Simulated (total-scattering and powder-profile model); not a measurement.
# What X-rays and neutrons weigh differently in CdSe

Cadmoselite (CdSe) in the hexagonal space group P6₃mc, a = 4.300 Å and c = 7.020 Å. Both functions were computed from this structure, cut at Q = 18 Å⁻¹.

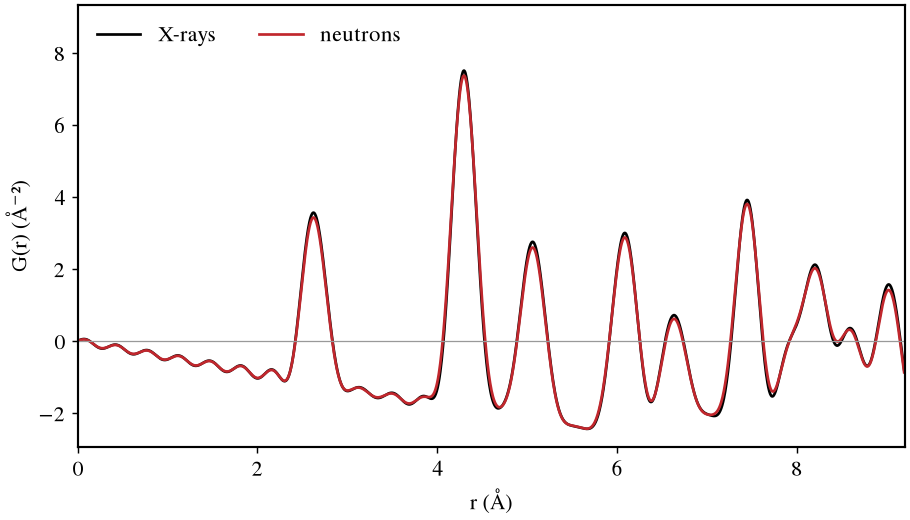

Every pair of atoms contributes at the same distance to both curves, but not with the same weight, since it counts by the product of what both atoms scatter. Se–Se pairs, nearest at 4.30 Å, have a weight of 0.69 with X-rays and 1.54 with neutrons (1 would be a pair of average scatterers). X-rays weigh atoms by their electrons (Cd 48 and Se 34), neutrons by nuclear scattering lengths (Cd 4.9 fm and Se 8.0 fm).
